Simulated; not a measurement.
# TaO2: altered inputs and their outcomes

This session on TaO2 sets out to alter the input in ways that users do by mistake, and trace each outcome to its cause.

Computed with an electronic-structure code (DFT PBEsol, scalar-relativistic, plane waves, PAW for the base; runs at other levels say so in their headings and inputs, unless a step's input says otherwise).

1 further run of the same task is left out (set aside as unsound or not needed). Runs told in other sessions of the task aren't counted.

## Step 1: The starting structure

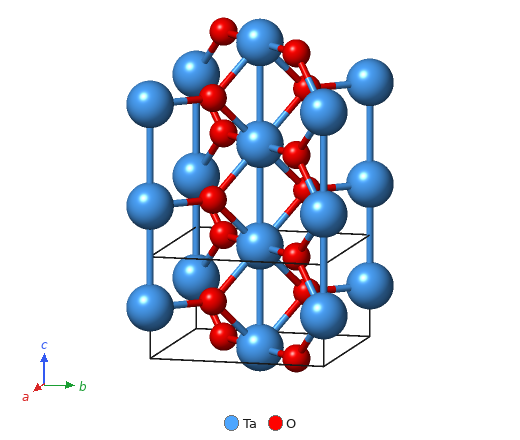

The starting structure, seen slightly off an axis (tantalum blue, oxygen red). 1×1×3 cells are drawn. Atoms on the faces are drawn again on the opposite ones.

Structure file:

```
CELL_PARAMETERS angstrom
5.00715 0.00000 0.00000
0.00000 5.00715 0.00000
0.00000 0.00000 2.87610
ATOMIC_POSITIONS crystal
Ta 0.00000 0.00000 0.50000
Ta 0.50000 0.50000 0.00000
O 0.71472 0.28528 0.50000
O 0.28528 0.71472 0.50000
O 0.21472 0.21472 0.00000
O 0.78528 0.78528 0.00000
```

The structure comes from the Materials Project (structure only); it is used as listed.

## Step 2: The base run, which the others are set against

The input, input.yaml:

```yaml
crystal:
  lattice:
    - [5.007146, 0.0, 0.0]
    - [0.0, 5.007146, 0.0]
    - [0.0, 0.0, 2.876101]
  atoms:
    - { symbol: Ta, position: [0.0, 0.0, 0.5] }
    - { symbol: Ta, position: [0.5, 0.5, 0.0] }
    - { symbol: O, position: [0.714724, 0.285276, 0.5] }
    - { symbol: O, position: [0.285276, 0.714724, 0.5] }
    - { symbol: O, position: [0.214724, 0.214724, 0.0] }
    - { symbol: O, position: [0.785276, 0.785276, 0.0] }
basis:
  ecutwfc: 420
kpoints:
  mp_grid: { grid: [8, 8, 12] }
hamiltonian:
  xc: pbesol
scf:
  occupations: { method: gaussian, width: 0.1 }
output:
  forces: true
  stress: true
  eigenvalues: true
  populations: true
```

Its results, from an earlier run: -3643.6627 eV/atom at zero smearing, pressure -8.28 GPa, largest force 0.183 eV/Å, no gap on the mesh, in 6 SCF cycles and 9.8 s.

Besides its fault, a trial may differ from the base in small things (no populations, a cap on cycles, a coarser mesh, a wider smearing) that keep it short.

## Step 3: Trial 1: an altered input

Changes to input.yaml since step 2:

```diff
@@ -2,5 +2,5 @@
   lattice:
-    - [5.007146, 0.0, 0.0]
-    - [0.0, 5.007146, 0.0]
-    - [0.0, 0.0, 2.876101]
+    - [9.4621383771, 0.0, 0.0]
+    - [0.0, 9.4621383771, 0.0]
+    - [0.0, 0.0, 5.4350453629]
   atoms:
@@ -15,3 +15,3 @@
 kpoints:
-  mp_grid: { grid: [8, 8, 12] }
+  mp_grid: { grid: [2, 2, 4] }
 hamiltonian:
@@ -20,2 +20,3 @@
   occupations: { method: gaussian, width: 0.1 }
+  max_iter: 67
 output:
@@ -24,2 +25 @@
   eigenvalues: true
-  populations: true
```

On the command line:

```bash
$ dft run input.yaml --threads 1 --pin off --max-ram 2560MiB --backend cpu --events-out ev --progress --plain --runs-dir out
```

What it wrote:

```text
Warning: RAYON_NUM_THREADS=1 ignored (pool sized by the plan → 1); use --threads N
band count auto-derived: 32, from the close of a first SCF at 31 (N_el = 50.0; filled up to band 25; 31 by the electrons, moments and atoms)
Engine: dft, x86_64-unknown-linux-gnu
Pseudopotentials: kind: paw
Pseudopotential: Ta, paw, valence charge 13, recommended cutoff 420 eV (normal), Ta.paw
Pseudopotential: O, paw, valence charge 6, recommended cutoff 420 eV (normal), O.paw
Functional definition: PBEsol
  exchange = pbesol_x
  correlation = pbesol_c
Crystal: 6 atoms, lattice volume = 486.611 Å³
Basis set: ecut = 420 eV, 9515 PW (Γ), exchange–correlation on 128×128×80 points (8 copies of the dense FFT grid, shifted against one another)
Bands: 31, of which v1, the nominal top of the filled ones, is band 25 counted from 1 (24 counted from 0)
Symmetry: 16 space group operations
Space group: P42/mnm (ITA 136), of the structure as read, at distance tolerance 7.9e-5 Å
k-points: 9 of 16
Non-local potential: Ta, projectors of the file, l = 0: 3, l = 1: 2, l = 2: 2, l = 3: 1
Non-local potential: O, projectors of the file, l = 0: 2, l = 1: 2, l = 2: 1
PAW form: soft (Blöchl's): semilocal exchange-correlation on the pseudo side does not see the compensation charge
PAW frozen core: Ta, regenerated for the run's functional, and the local potential with it (the file was generated under x = pbe(κ = 0.804, μ = 0.2195149727645171), c = pbe(β = 0.06672455060314922))
PAW frozen core: O, regenerated for the run's functional, and the local potential with it (the file was generated under x = pbe(κ = 0.804, μ = 0.2195149727645171), c = pbe(β = 0.06672455060314922))
PAW one-centre angular grid: Ta, 590 points (default); XC on 64 Gauss nodes
PAW one-centre angular grid: O, 110 points (default); XC on 64 Gauss nodes
Initial density: superposition of atomic densities (neutral atoms: chi_scale 0, normalization atom), corrected by the library's trained network
Initial wavefunctions: pseudopotential atomic-orbital guess
Functional: x = pbesol(κ = 0.804, μ = 0.12345679012345678), c = pbesol(β = 0.046)
SCF iter   1: F=—  HF=-21819.733841 eV  |F-HF|=—  |Δ(HF+E_count)|=         —  Δρ=2.14e-1  dr2=5.63e2  ethr=1.77e-3  ⟨swp⟩=5.1  Hψ=1036  notcnv=0
preconditioner: auto → LDOS  [metal: Δε(μ)=0.005 eV  Ē_g=0.685 eV  σ=0.100 eV  W_gap=0.03  n_scr=46 (ndim 8)  ℏωp=8.6 eV  f_vac=0.452  D(μ)=17.90/eV (n_scr^D=136)  β→1.0]
SCF iter   2: F=—  HF=-21875.516470 eV  |F-HF|=—  |Δ(HF+E_count)|=    5.58e1  Δρ=1.77e-1  dr2=2.33e2  ethr=1.77e-3  ⟨swp⟩=6.8  Hψ=941  notcnv=0
SCF iter   3: F=—  HF=-21856.628652 eV  |F-HF|=—  |Δ(HF+E_count)|=    1.89e1  Δρ=1.35e-1  dr2=1.89e2  ethr=1.77e-3  ⟨swp⟩=4.9  Hψ=718  notcnv=0  defer=9
SCF iter   4: F=—  HF=-21832.194747 eV  |F-HF|=—  |Δ(HF+E_count)|=    2.44e1  Δρ=1.04e-1  dr2=1.34e2  ethr=1.77e-3  ⟨swp⟩=5.4  Hψ=780  notcnv=0
SCF iter   5: F=—  HF=-21821.339741 eV  |F-HF|=—  |Δ(HF+E_count)|=    1.09e1  Δρ=8.80e-2  dr2=9.73e1  ethr=1.77e-3  ⟨swp⟩=3.7  Hψ=676  notcnv=0
SCF iter   6: F=—  HF=-21813.953725 eV  |F-HF|=—  |Δ(HF+E_count)|=    7.39e0  Δρ=2.29e-2  dr2=5.00e0  ethr=1.77e-3  ⟨swp⟩=4.4  Hψ=861  notcnv=0
SCF iter   7: F=—  HF=-21816.082078 eV  |F-HF|=—  |Δ(HF+E_count)|=    2.13e0  Δρ=6.88e-2  dr2=5.99e1  ethr=1.77e-3  ⟨swp⟩=2.8  Hψ=696  notcnv=0  recentre
SCF iter   8: F=—  HF=-21817.122571 eV  |F-HF|=—  |Δ(HF+E_count)|=    1.04e0  Δρ=7.54e-2  dr2=7.14e1  ethr=1.77e-3  ⟨swp⟩=2.0  Hψ=368  notcnv=0
SCF iter   9: F=—  HF=-21813.906102 eV  |F-HF|=—  |Δ(HF+E_count)|=    3.22e0  Δρ=1.79e-2  dr2=2.93e0  ethr=1.77e-3  ⟨swp⟩=4.2  Hψ=836  notcnv=0
SCF iter  10: F=—  HF=-21815.464814 eV  |F-HF|=—  |Δ(HF+E_count)|=    1.56e0  Δρ=1.45e-1  dr2=2.36e2  ethr=1.77e-3  ⟨swp⟩=2.9  Hψ=701  notcnv=0  recentre
[... 19 lines left out ...]
SCF iter  30: F=—  HF=-21813.872761 eV  |F-HF|=—  |Δ(HF+E_count)|=   6.71e-8  Δρ=5.04e-6  dr2=1.59e-7  ethr=2.71e-9  ⟨swp⟩=2.2  Hψ=353  notcnv=0
SCF iter  31: F=-21813.872761 eV  HF=-21813.872761 eV  |F-HF|=5.10e-8  |Δ(HF+E_count)|=   2.89e-8  Δρ=4.28e-6  dr2=7.83e-8  ethr=2.00e-10  ⟨swp⟩=5.9  Hψ=1121  notcnv=0
SCF 1, on 31 bands, converged in 31 iterations: F = -21813.872761 eV; the run's SCF on all bands comes behind
The result of the SCF on 31 bands, without a stress, told ahead of the SCF on all bands, whose result is the run's:
SCF converged after 31 iterations
Free energy (F): -21813.872761 eV
Harris-Foulkes:  -21813.872761 eV  (|F-HF|=5.10e-8)
Internal energy: -21813.615742 eV  (E = F + TS)
E sigma→0 (E₀):  -21813.744252 eV
Entropy (-TS):   -0.257019 eV (-42.837 meV/atom)
Fermi energy:    -3.752763 eV
--- Per-component energies (eV) ---
  E_band       = -1035.619156
  E_kinetic    = 1360.853046
  E_local      = -5621.780868  (includes V_loc(G=0)·N_el)
  E_nonlocal   = 228.123459
  E_hartree    = 2039.654978
  E_xc         = -685.363776
  E_vxc        = -727.831039  (∫ρ·V_xc dr)
  E_paw        = -17141.004293  (= ΣΔE_a)
  E_vpaw       = -354.300396  (= ΣTr[D̂ρ^β])
  E_aug_tail   = 0.009104  (compensation charges beyond the density's cutoff)
  E_ewald      = -1994.675835
  E_core_change = 0.568445  (= ΣΔE_core)
  E_smearing   = -0.257019  (= −TS)
  E_closure    = -0.000000  (closes the sum)
  Σ components = -21813.872761   (vs F -21813.872761, Δ=0.00e0)
--- Forces (eV/Å), atoms counted from 1 ---
  atom   1  Ta     0.00000000    -0.00000000     0.00000000
  atom   2  Ta     0.00000000     0.00000000     0.00000000
  atom   3  O     -0.12791249     0.12791249     0.00000000
  atom   4  O      0.12791249    -0.12791249     0.00000000
  atom   5  O     -0.12791249    -0.12791249     0.00000000
  atom   6  O      0.12791249     0.12791249     0.00000000
  max |Σ_I F_I| component: 0.00e0 eV/Å
--- Band table (eV; the first three rows and the last of 9) ---
  k-point 0: bands = ["-74.0117", "-74.0117", "-40.3304", "-40.3304", "-40.3223", "-40.3223", "-40.2989", "-40.2989", "-18.5730", "-18.5710", "-18.5710", "-18.5702", "-5.0617", "-4.6019", "-4.3196", "-4.1525", "-4.1525", "-4.0994", "-4.0994", "-3.9876", "-3.9523", "-3.9100", "-3.8231", "-3.8231", "-3.7943", "-3.7908", "-3.7318", "-3.7095", "-3.6858", "-3.6571", "-3.6571"]
  k-point 1: bands = ["-74.0117", "-74.0117", "-40.3304", "-40.3304", "-40.3223", "-40.3223", "-40.2990", "-40.2990", "-18.5722", "-18.5707", "-18.5707", "-18.5702", "-4.9180", "-4.5257", "-4.3580", "-4.2371", "-4.2371", "-4.0989", "-4.0339", "-4.0339", "-3.9503", "-3.8513", "-3.8513", "-3.8459", "-3.8027", "-3.7155", "-3.6825", "-3.6453", "-3.6453", "-3.6229", "-3.5881"]
  k-point 2: bands = ["-74.0117", "-74.0117", "-40.3304", "-40.3304", "-40.3223", "-40.3223", "-40.2990", "-40.2990", "-18.5707", "-18.5707", "-18.5704", "-18.5704", "-4.6606", "-4.6606", "-4.2766", "-4.2766", "-4.2560", "-4.2560", "-4.0299", "-4.0299", "-3.8664", "-3.8664", "-3.8660", "-3.8660", "-3.6371", "-3.6371", "-3.6311", "-3.6311", "-3.6208", "-3.6208", "-3.5120"]
  k-point 8: bands = ["-74.0117", "-74.0117", "-40.3304", "-40.3304", "-40.3223", "-40.3223", "-40.2990", "-40.2990", "-18.5707", "-18.5707", "-18.5705", "-18.5705", "-4.6772", "-4.6772", "-4.2759", "-4.2759", "-4.2231", "-4.2231", "-4.0467", "-4.0467", "-3.8590", "-3.8590", "-3.8474", "-3.8474", "-3.6395", "-3.6395", "-3.6393", "-3.6393", "-3.6231", "-3.6231", "-3.5127"]
Of that result alone: the bands leave out some 3.004e-2 electrons a cell, over the threshold 1e-3 (by scf.eigensolver.empty_state_threshold): the first level above them, at -3.6151 eV, would hold 5.161e-2 of 2 at k-index 7, k = (-0.5000, -0.5000, 0.2500) — in the run's first SCF, on fewer bands than the run's own 32
Bands: 32, of which v1, the nominal top of the filled ones, is band 25 counted from 1 (24 counted from 0)
Initial density: handed on by an earlier stage of this run
iter 1 solved again at ethr=8.25e-6 eV; its pass at ethr=3.10e-3 eV (dr2=4.13e-3 eV) is discarded
SCF iter   1: F=—  HF=-21813.873407 eV  |F-HF|=—  |Δ(HF+E_count)|=         —  Δρ=1.22e-4  dr2=9.25e-5  ethr=8.25e-6  ⟨swp⟩=2.6  Hψ=2981  notcnv=0
automatic band count: the SCF goes on with 39 bands, as 32 were too few: the levels above may hold too much charge
eigensolver tolerance schedule: the retry pair's looser diagonalisation over-reported the residual by 43.59 of it (diagonalisation noise at 0.13 of the residual, at the tolerance the schedule requests for it); recorded, not acted on — ethr = c·dr2/N_el stays at c = 1.0e-1
preconditioner: auto → LDOS  [metal: Δε(μ)=0.042 eV  Ē_g=1.454 eV  σ=0.100 eV  W_gap=0.23  n_scr=46 (ndim 8)  ℏωp=8.6 eV  f_vac=0.451  D(μ)=52.39/eV (n_scr^D=710)  β→1.0]
SCF iter   2: F=—  HF=-21813.873564 eV  |F-HF|=—  |Δ(HF+E_count)|=   1.57e-4  Δρ=3.80e-4  dr2=1.00e-3  ethr=1.85e-7  ⟨swp⟩=2.3  Hψ=551  notcnv=0
SCF iter   3: F=—  HF=-21813.873529 eV  |F-HF|=—  |Δ(HF+E_count)|=   3.41e-5  Δρ=9.70e-5  dr2=8.23e-5  ethr=1.85e-7  ⟨swp⟩=1.1  Hψ=379  notcnv=0
SCF iter   4: F=—  HF=-21813.873528 eV  |F-HF|=—  |Δ(HF+E_count)|=   1.43e-6  Δρ=5.12e-5  dr2=8.90e-6  ethr=1.65e-7  ⟨swp⟩=1.0  Hψ=351  notcnv=0
SCF iter   5: F=—  HF=-21813.873527 eV  |F-HF|=—  |Δ(HF+E_count)|=   8.89e-7  Δρ=1.01e-5  dr2=9.08e-7  ethr=1.78e-8  ⟨swp⟩=1.0  Hψ=351  notcnv=0
SCF iter   6: F=—  HF=-21813.873527 eV  |F-HF|=—  |Δ(HF+E_count)|=   3.28e-8  Δρ=6.63e-6  dr2=1.82e-7  ethr=1.82e-9  ⟨swp⟩=1.0  Hψ=351  notcnv=0
SCF iter   7: F=-21813.873527 eV  HF=-21813.873527 eV  |F-HF|=4.19e-8  |Δ(HF+E_count)|=   1.75e-8  Δρ=2.19e-6  dr2=6.85e-8  ethr=2.00e-10  ⟨swp⟩=3.6  Hψ=917  notcnv=0
SCF 2 converged in 7 iterations: F = -21813.873527 eV  dr2 = 6.85e-8
SCF converged after 38 iterations (31 of them on 31 bands)
Free energy (F): -21813.873527 eV
Harris-Foulkes:  -21813.873527 eV  (|F-HF|=4.19e-8)
Internal energy: -21813.611892 eV  (E = F + TS)
E sigma→0 (E₀):  -21813.742710 eV
Entropy (-TS):   -0.261635 eV (-43.606 meV/atom)
Fermi energy:    -3.752888 eV
--- Per-component energies (eV) ---
  E_band       = -1035.585124
  E_kinetic    = 1360.876036
  E_local      = -5621.833971  (includes V_loc(G=0)·N_el)
  E_nonlocal   = 228.126301
  E_hartree    = 2039.693430
  E_xc         = -685.367868
  E_vxc        = -727.836212  (∫ρ·V_xc dr)
  E_paw        = -17141.007532  (= ΣΔE_a)
  E_vpaw       = -354.304323  (= ΣTr[D̂ρ^β])
  E_aug_tail   = 0.009104  (compensation charges beyond the density's cutoff)
  E_ewald      = -1994.675835
  E_core_change = 0.568445  (= ΣΔE_core)
  E_smearing   = -0.261635  (= −TS)
  E_closure    = 0.000000  (closes the sum)
  Σ components = -21813.873527   (vs F -21813.873527, Δ=0.00e0)
--- Forces (eV/Å), atoms counted from 1 ---
  atom   1  Ta     0.00000000    -0.00000000     0.00000000
  atom   2  Ta     0.00000000     0.00000000     0.00000000
  atom   3  O     -0.12804453     0.12804453     0.00000000
  atom   4  O      0.12804453    -0.12804453     0.00000000
  atom   5  O     -0.12804453    -0.12804453     0.00000000
  atom   6  O      0.12804453     0.12804453     0.00000000
  max |Σ_I F_I| component: 0.00e0 eV/Å
--- Stress (GPa, compression-positive) ---
       -4.246310       0.000000       0.000000
        0.000000      -4.246310       0.000000
        0.000000       0.000000      -3.490059
  P = ⅓ Tr σ = -3.9942 GPa (-39.942 kbar)
--- Band table (eV; the first three rows and the last of 9) ---
  k-point 0: bands = ["-74.0106", "-74.0106", "-40.3291", "-40.3291", "-40.3210", "-40.3210", "-40.2986", "-40.2986", "-18.5726", "-18.5706", "-18.5706", "-18.5698", "-5.0614", "-4.6018", "-4.3192", "-4.1522", "-4.1522", "-4.0989", "-4.0989", "-3.9871", "-3.9517", "-3.9095", "-3.8227", "-3.8227", "-3.7939", "-3.7906", "-3.7312", "-3.7085", "-3.6850", "-3.6566", "-3.6566", "-3.5549", "-3.4385", "-3.4385", "-3.3316", "-3.2969", "0.4739", "0.4739", "1.2021"]
  k-point 1: bands = ["-74.0106", "-74.0106", "-40.3291", "-40.3291", "-40.3210", "-40.3210", "-40.2986", "-40.2986", "-18.5717", "-18.5703", "-18.5703", "-18.5698", "-4.9178", "-4.5254", "-4.3576", "-4.2368", "-4.2368", "-4.0983", "-4.0334", "-4.0334", "-3.9498", "-3.8510", "-3.8510", "-3.8455", "-3.8024", "-3.7153", "-3.6817", "-3.6449", "-3.6449", "-3.6223", "-3.5871", "-3.5789", "-3.4773", "-3.4773", "-3.3556", "-3.3259", "0.7551", "0.7551", "0.7716"]
  k-point 2: bands = ["-74.0106", "-74.0106", "-40.3291", "-40.3291", "-40.3210", "-40.3210", "-40.2987", "-40.2987", "-18.5703", "-18.5703", "-18.5700", "-18.5700", "-4.6603", "-4.6603", "-4.2763", "-4.2763", "-4.2555", "-4.2555", "-4.0294", "-4.0294", "-3.8660", "-3.8660", "-3.8656", "-3.8656", "-3.6364", "-3.6364", "-3.6307", "-3.6307", "-3.6205", "-3.6205", "-3.5116", "-3.5116", "-3.4825", "-3.4825", "-3.4495", "-3.4495", "0.0172", "0.0172", "1.2173"]
  k-point 8: bands = ["-74.0106", "-74.0106", "-40.3291", "-40.3291", "-40.3210", "-40.3210", "-40.2987", "-40.2987", "-18.5703", "-18.5703", "-18.5700", "-18.5700", "-4.6768", "-4.6768", "-4.2755", "-4.2755", "-4.2226", "-4.2226", "-4.0462", "-4.0462", "-3.8586", "-3.8586", "-3.8470", "-3.8470", "-3.6391", "-3.6391", "-3.6385", "-3.6385", "-3.6228", "-3.6228", "-3.5123", "-3.5123", "-3.5080", "-3.5080", "-3.4376", "-3.4376", "0.0263", "0.0263", "1.1839"]
```

It took 26 s on 1 thread of Oxide Virtual Turin-like (Zen 5), shared host; peak memory 0.65 GiB.

What went wrong: The run ends without an error, yet its numbers are not those of the crystal and state that were meant. The fault is lattice vectors in bohr read as angstrom. Every length is 1.89 times too long, so the atoms are nearly free. It gives an energy at zero smearing 8.04 eV per atom above the sound run's and a pressure of -4.0 GPa against -8.3. The cure is the vectors in angstrom.

## Step 4: Trial 2: an altered input

Changes to input.yaml since step 2:

```diff
@@ -18,2 +18,3 @@
   xc: pbesol
+  hubbard: { sites: [{ species: Fe, l: d, u_eff: 4.0 }] }
 scf:
@@ -24,2 +25 @@
   eigenvalues: true
-  populations: true
```

On the command line:

```bash
$ dft run input.yaml --threads 1 --pin off --max-ram 2560MiB --backend cpu --events-out ev --progress --plain --runs-dir out
```

What it wrote:

```text
Error: inconsistent input (hamiltonian.hubbard.sites[].species, crystal.atoms): hamiltonian.hubbard: Fe is not a species of this cell
```

Run time: 0.24 s. Hardware: 1 thread of Oxide Virtual Turin-like (Zen 5), shared host; peak memory 0.1 GiB.

What went wrong: The input was turned down. The fault is a Hubbard U on a species that isn't in the cell. The entry names no atom of the cell. The cure is the entry removed.

(Continued in part 2 of 2.)
